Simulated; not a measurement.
Si

```xyz
8
Lattice="5.4697 0.0000 0.0000 0.0000 5.4697 0.0000 0.0000 0.0000 5.4697" Properties=species:S:1:pos:R:3 pbc="T T T"
Si    1.3674    1.3674    1.3674
Si    4.1023    4.1023    1.3674
Si    4.1023    1.3674    4.1023
Si    1.3674    4.1023    4.1023
Si    0.0000    0.0000    0.0000
Si    2.7348    2.7348    0.0000
Si    2.7348    0.0000    2.7348
Si    0.0000    2.7348    2.7348
```

Space group Fd-3m.

These are results of DFT PBE, scalar-relativistic, plane waves, PAW, not measurements.

The density is the valence pseudo-density of a PAW calculation; it isn't the true density close to the nuclei.

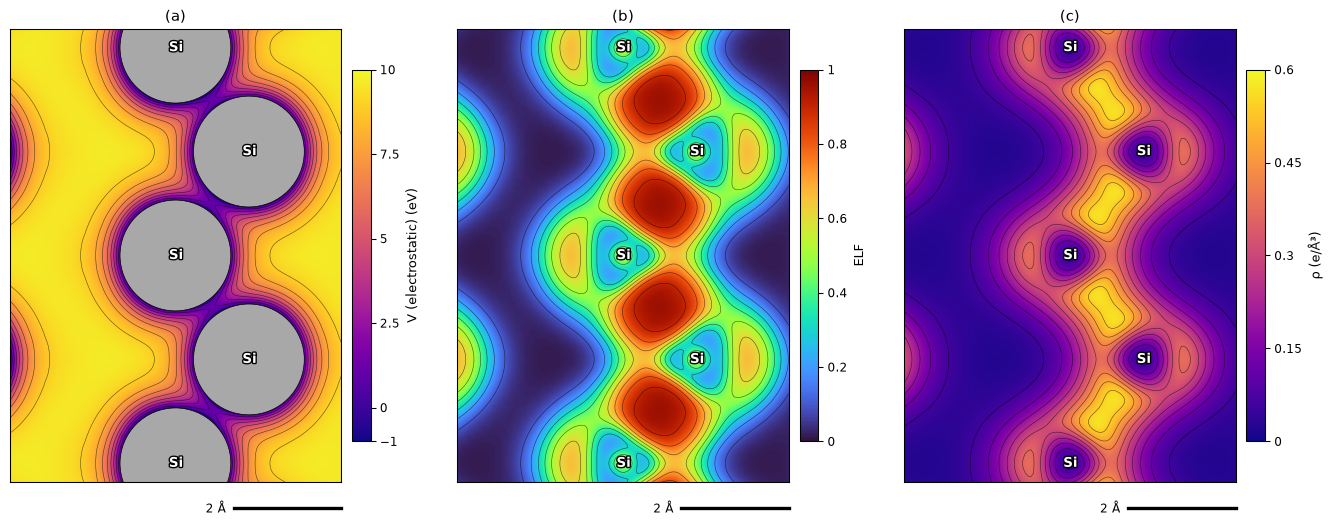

Figure 1. (a) electrostatic potential (local pseudopotential plus Hartree) felt by an electron; (b) ELF; (c) valence charge density (pseudo) on the (110) plane of the conventional cell. Grey discs cover the atomic cores in the potential map.

### What do the fields say about this system?

- Atoms in the plane: Si.
- Si–Si (2.37 Å): ρ at the midpoint is about 0.56 e/Å³; the ELF peaks at about 0.95 between the atoms, as expected for localised, covalent bonding.
- Between the atoms the lowest density in this plane is 0.02 e/Å³.
- Outside the cores the potential energy rises away from the atoms and is highest about 2.4 Å from the nearest atoms; its zero is arbitrary.

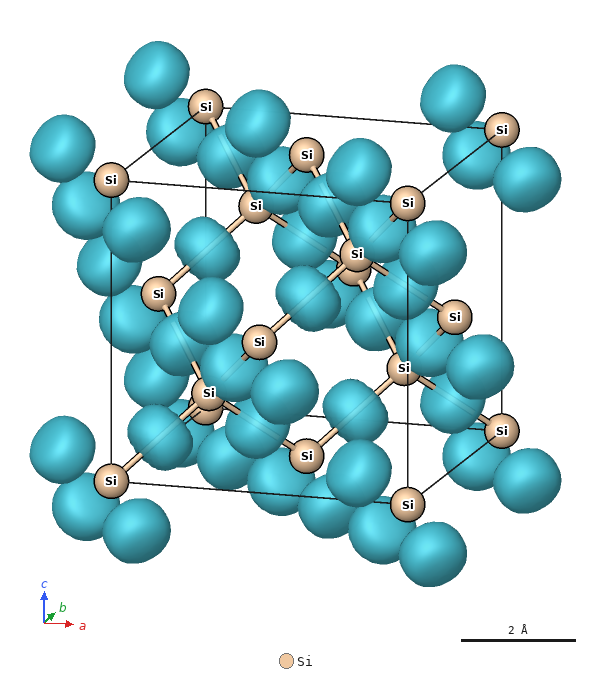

Figure 2. Isosurface of the electron localisation function at 0.85 (cyan), seen slightly off an axis. Only the valence region is drawn (cores and ρ < 0.01 e/Å³ removed). Sticks mark near contacts.

### Describe the localisation domains.

At this value the surface marks out 16 regions between bonded Si–Si atoms (shared pairs), counted in one cell of 8 atoms. Regions shared between cells count once.

### Metal or insulator at this level of theory?

It is gapped, with a Kohn–Sham gap of 0.61 eV on the k-point mesh, an upper bound to the gap of this method.

The PBE cell relaxation behind this (2 atoms in its input) took 1.5 s of wall time on 4 threads of Intel Xeon 6975P-C (Granite Rapids), with a peak memory of 0.38 GiB. Command: `dft run input.yaml --threads 4 --pin off --max-ram 10240MiB --backend cpu --events-out ev --progress --plain --runs-dir out`. The host was shared, so the time is rough. The program was a development build.
